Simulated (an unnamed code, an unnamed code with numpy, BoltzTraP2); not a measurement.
# LuF3: band edges, effective masses and transport, part 3 of 4

Aim: where do the bands of LuF3 have their extrema, how heavy are electrons and holes, and what Seebeck coefficient follows?

unnamed code; DFT LDA, scalar-relativistic, plane waves, PAW.

So far, gap on the ground-state mesh (eV): step 2 (a first look on a coarse mesh) 6.43; step 3 (relaxing cell and atoms, k-mesh 9×9×6, smearing width 0.02 eV) 6.44; step 6 (k-mesh 9×9×6, smearing width 0.01 eV, other band count) 6.44.

### Step 7. Boltzmann transport at constant relaxation time

The bands are interpolated by star functions and summed on a fine mesh. With rigid bands and one relaxation time τ, the Seebeck coefficient is free of τ and the conductivities scale with it.

This step: DFT LDA, scalar-relativistic, plane waves, PAW (unnamed code with numpy post-processing).

Numbers from this step:

```
hole density-of-states mass at 300 K     : 3.72 m_e, all valleys
electron density-of-states mass at 300 K : 0.519 m_e, all valleys; rough where light
gap used                                 : 6.445 eV
```

Rigid bands, constant relaxation time; rows that the mesh does not resolve are left out; y agrees with x. Transport, by row, the first 40 of 48 rows:

```
T (K)  doping (cm^-3, + holes)  mu - E_VBM (eV)  S x (uV/K)  S z (uV/K)  sigma/tau x (1/(Ω m s))  sigma/tau z (1/(Ω m s))  kappa_e/tau x (W/(m K s))  kappa_e/tau z (W/(m K s))  S² sigma/tau x (W/(m K² s))  S² sigma/tau z (W/(m K² s))  R_H, B along z (cm³/C)  Lorenz number (1e-8 V²/K²)  conductivity mass (m_e)  minority/majority carriers  mean S with tau ~ 1/DOS (uV/K)
  300                 -1.00e21             7.09         -18       -16.6                  4.77e19                  4.47e19                    3.49e14                    3.30e14                      1.55e10                      1.23e10                -0.00626                        2.45                    0.603                   1.40e-120                            -6.2
  300                 -3.00e20            6.748       -34.4       -36.2                  1.52e19                  1.45e19                    1.09e14                    1.04e14                      1.80e10                      1.90e10                 -0.0208                        2.39                    0.564                   2.60e-114                           -19.2
  300                 -1.00e20            6.591       -69.9       -70.3                  5.40e18                  5.00e18                    3.63e13                    3.39e13                      2.64e10                      2.47e10                 -0.0624                        2.24                    0.535                   3.50e-111                           -46.1
  300                 -3.00e19            6.503      -137.6      -135.8                  1.64e18                  1.54e18                    1.01e13                    9.47e12                      3.11e10                      2.83e10                  -0.208                        2.05                    0.526                   3.50e-109                          -102.3
  300                 -1.00e19            6.456      -218.2      -215.7                  5.48e17                  5.19e17                    3.17e12                    2.99e12                      2.61e10                      2.42e10                  -0.624                        1.93                    0.523                   6.30e-108                          -175.1
  300                 -3.00e18            6.418      -316.6      -313.9                  1.65e17                  1.57e17                    9.27e11                    8.75e11                      1.65e10                      1.54e10                   -2.08                        1.87                    0.522                   9.00e-107                          -269.6
  300                 -1.00e18            6.388      -409.7        -407                  5.49e16                  5.23e16                    3.06e11                    2.89e11                       9.22e9                       8.67e9                   -6.24                        1.85                    0.521                   8.80e-106                          -361.5
  300                 -1.00e17            6.327      -607.4      -604.7                  5.49e15                  5.24e15                    3.05e10                    2.88e10                       2.03e9                       1.91e9                   -62.4                        1.84                    0.521                   9.00e-104                          -558.6
  300                  1.00e17           0.1937       862.4       871.7                  8.37e14                  2.06e15                     4.63e9                    1.26e10                       6.23e8                       1.56e9                    43.9                        1.95                     2.26                   9.10e-104                           794.1
  300                  1.00e18           0.1342       664.1       673.3                  8.37e15                  2.06e16                    4.63e10                    1.26e11                       3.69e9                       9.33e9                    4.39                        1.95                     2.27                   9.10e-106                           595.8
  300                  3.00e18           0.1057       569.5       578.8                  2.51e16                  6.17e16                    1.39e11                    3.78e11                       8.14e9                      2.07e10                    1.46                        1.95                     2.27                   1.00e-106                           501.3
  300                  1.00e19           0.0742       466.3       475.5                  8.35e16                  2.05e17                    4.62e11                    1.26e12                      1.82e10                      4.65e10                   0.436                        1.95                     2.27                   8.90e-108                           398.1
  300                  3.00e19            0.045       372.9       382.3                  2.49e17                  6.14e17                    1.39e12                    3.78e12                      3.47e10                      8.98e10                   0.144                        1.96                     2.28                   9.60e-109                           304.9
  300                  1.00e20           0.0109       273.6       283.3                  8.16e17                  2.02e18                    4.59e12                    1.26e13                      6.11e10                      1.62e11                  0.0414                        1.98                     2.31                   7.70e-110                           206.2
  300                  3.00e20          -0.0251       190.3       200.7                  2.34e18                  5.89e18                    1.34e13                    3.74e13                      8.47e10                      2.37e11                  0.0122                        2.03                      2.4                   6.40e-111                           124.6
  300                  1.00e21          -0.0773       114.8       126.9                  6.85e18                  1.81e19                    4.05e13                    1.18e14                      9.02e10                      2.92e11                 0.00219                        2.08                     2.65                   2.50e-112                            57.2
  600                 -1.00e21            7.073       -38.1       -43.2                  4.62e19                  4.42e19                    6.80e14                    7.38e14                      6.71e10                      8.25e10                -0.00639                        2.56                    0.619                    2.70e-60                            -0.9
  600                 -3.00e20            6.741       -68.5       -70.6                  1.51e19                  1.44e19                    2.07e14                    1.97e14                      7.10e10                      7.20e10                 -0.0208                        2.28                    0.568                    5.60e-57                           -41.9
  600                 -1.00e20            6.576        -126      -127.6                  5.31e18                  4.95e18                    6.53e13                    6.21e13                      8.43e10                      8.06e10                 -0.0625                        2.06                    0.543                    4.00e-55                           -90.6
  600                 -3.00e19             6.47      -213.1      -213.2                  1.62e18                  1.51e18                    1.85e13                    1.76e13                      7.35e10                      6.87e10                  -0.208                        1.92                    0.534                    1.00e-53                          -170.4
  600                 -1.00e19              6.4      -302.5      -301.9                  5.41e17                  5.07e17                    6.02e12                    5.74e12                      4.95e10                      4.62e10                  -0.625                        1.86                    0.532                    1.20e-52                          -256.6
  600                 -3.00e18            6.333      -404.3      -403.5                  1.63e17                  1.52e17                    1.79e12                    1.71e12                      2.66e10                      2.48e10                   -2.08                        1.84                    0.531                    1.50e-51                            -357
  600                 -1.00e18            6.275      -498.4      -497.6                  5.42e16                  5.08e16                    5.94e11                    5.68e11                      1.35e10                      1.26e10                   -6.25                        1.84                    0.531                    1.30e-50                          -450.7
  600                 -1.00e17            6.156      -696.6      -695.7                  5.42e15                  5.09e15                    5.94e10                    5.67e10                       2.63e9                       2.46e9                   -62.5                        1.84                    0.531                    1.40e-48                          -648.7
  600                  1.00e17           0.4573       970.8       987.3                  6.04e14                  1.66e15                     5.98e9                    1.74e10                       5.69e8                       1.62e9                    26.5                         1.7                     2.95                    1.40e-48                           897.2
  600                  1.00e18           0.3382       772.4       788.9                  6.04e15                  1.66e16                    5.98e10                    1.74e11                       3.60e9                      1.03e10                    2.65                         1.7                     2.95                    1.40e-50                           698.8
  600                  3.00e18           0.2814       677.7       694.3                  1.81e16                  4.98e16                    1.79e11                    5.21e11                       8.32e9                      2.40e10                   0.883                         1.7                     2.95                    1.50e-51                           604.1
  600                  1.00e19            0.219       574.1       590.7                  6.03e16                  1.66e17                    5.97e11                    1.74e12                      1.99e10                      5.79e10                   0.264                         1.7                     2.95                    1.40e-52                           500.5
  600                  3.00e19           0.1618       479.8       496.4                  1.80e17                  4.97e17                    1.79e12                    5.20e12                      4.15e10                      1.22e11                  0.0871                        1.71                     2.96                    1.50e-53                           406.3
  600                  1.00e20           0.0982       377.4         394                  5.95e17                  1.65e18                    5.93e12                    1.72e13                      8.48e10                      2.56e11                  0.0252                        1.71                     2.98                    1.30e-54                           304.2
  600                  3.00e20           0.0378       286.4       302.9                  1.74e18                  4.86e18                    1.75e13                    5.07e13                      1.43e11                      4.46e11                 0.00751                        1.71                     3.04                    1.40e-55                             214
  600                  1.00e21           -0.036       193.6       209.6                  5.32e18                  1.54e19                    5.55e13                    1.59e14                      1.99e11                      6.75e11                 0.00145                        1.73                     3.25                    9.80e-57                           123.9
  900                 -1.00e21            7.037         -59       -78.1                  4.31e19                  4.31e19                    9.25e14                    1.22e15                      1.50e11                      2.62e11                -0.00676                        2.64                    0.654                    6.40e-40                            -3.4
  900                 -3.00e20            6.727      -100.5      -103.8                  1.49e19                  1.43e19                    2.96e14                    2.98e14                      1.51e11                      1.54e11                 -0.0209                        2.24                    0.575                    1.20e-37                           -63.6
  900                 -1.00e20             6.55      -169.1      -171.7                  5.20e18                  4.89e18                    9.34e13                    9.13e13                      1.49e11                      1.44e11                 -0.0626                        2.02                    0.553                    3.40e-36                          -126.8
  900                 -3.00e19            6.421      -262.5      -264.3                  1.58e18                  1.49e18                    2.69e13                    2.62e13                      1.09e11                      1.04e11                  -0.209                        1.91                    0.545                    6.00e-35                          -216.1
  900                 -1.00e19            6.325      -354.1      -355.5                  5.30e17                  4.98e17                    8.85e12                    8.62e12                      6.65e10                      6.29e10                  -0.626                        1.88                    0.543                    6.20e-34                            -306
  900                 -3.00e18            6.228      -456.7        -458                  1.59e17                  1.50e17                    2.64e12                    2.57e12                      3.32e10                      3.14e10                   -2.09                        1.87                    0.542                    7.30e-33                          -408.1
  900                 -1.00e18            6.142      -551.1      -552.3                  5.31e16                  4.99e16                    8.79e11                    8.56e11                      1.61e10                      1.52e10                   -6.26                        1.86                    0.542                    6.60e-32                          -502.2
  900                 -1.00e17            5.963      -749.4      -750.6                  5.31e15                  4.99e15                    8.79e10                    8.56e10                       2.98e9                       2.81e9                   -62.6                        1.86                    0.542                    6.70e-30                          -700.4
```

Mean of the diagonal. Table of Seebeck coefficient by p-type doping:

```
p-type doping (cm^-3)  300 K (μV/K)  600 K (μV/K)  900 K (μV/K)
               1.0e17           866           976          1039
               1.0e18           667           778           841
               3.0e18           573           683           746
               1.0e19           469           580           642
               3.0e19           376           485           548
               1.0e20           277           383           445
               3.0e20           194           292           352
               1.0e21           119           199           253
```

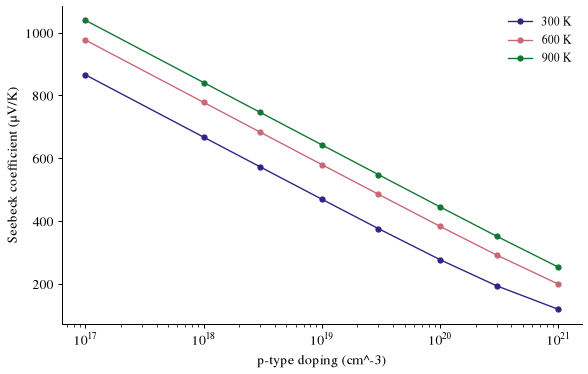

Seebeck coefficient against p-type doping.

The density of states has structure finer than the step of the table below, so its rows give means over 0.5 eV, whole bins alone (the curve runs from -1.5 to 7.94 eV). Peaks (eV: height): -1.34: 14.7, -0.86: 66.7.

The density of states by energy, zero at the valence-band maximum; means over each step:

```
energy (eV)  density of states (states/eV/cell)
       -1.0                                16.3
       -0.5                                11.4
        0.0                               0.955
        0.5                                   0
        1.0                                   0
        1.5                                   0
        2.0                                   0
        2.5                                   0
        3.0                                   0
        3.5                                   0
        4.0                                   0
        4.5                                   0
        5.0                                   0
        5.5                                   0
        6.0                                   0
        6.5                              0.0316
        7.0                               0.150
        7.5                                2.28
```

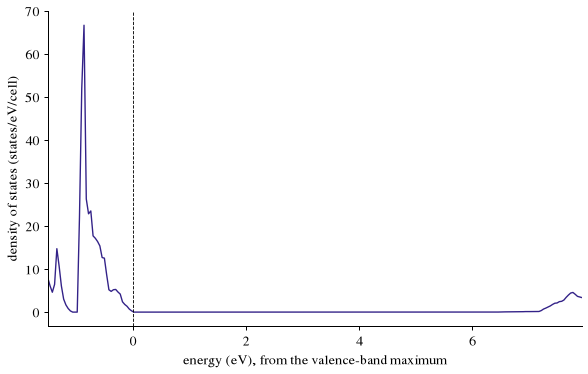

Density of states against energy.

Settings: bands on 18×18×12 points, 2243 star functions (5 a point), sums on 90×90×72; no shift of the gap.

The thermal density-of-states mass of electrons, 0.52 mₑ, agrees with 0.51 mₑ from the curvature and the valley count.

Wall times in the study that this comes from, which may hold more runs than are used here (unnamed code, LDA, LuF3, 4 atoms, cutoff 420 eV), all on 2 threads of Arm Neoverse V2, shared host:

| run | k-mesh | dense mesh | runs | wall time |
| --- | --- | --- | --- | --- |
| SCF | 6×6×4 | – | 1 | 1.2 s |
| cell relaxation | 9×9×6 | – | 2 | 6.2 to 16 s each |
| SCF, dense-mesh levels and bands, from a saved state | 9×9×6 | 18×18×12 | 1 | 13 s |
| SCF and states at listed k-points, from a saved state | 9×9×6 | – | 1 | 7.4 s |

[end of part 3 of 4]

[Launcher and loader lines and one remark on files are left out of these logs.]

[Logs are printed without paths, hosts, clocks, repeated set-up lines and the standing remarks that a program may print on its own settings, such as how far it seeks lower states.]

[Hosts, paths, dates, database ids (printed as entryN), source tags and the programs' standing remarks are cut or masked in the printed files.]
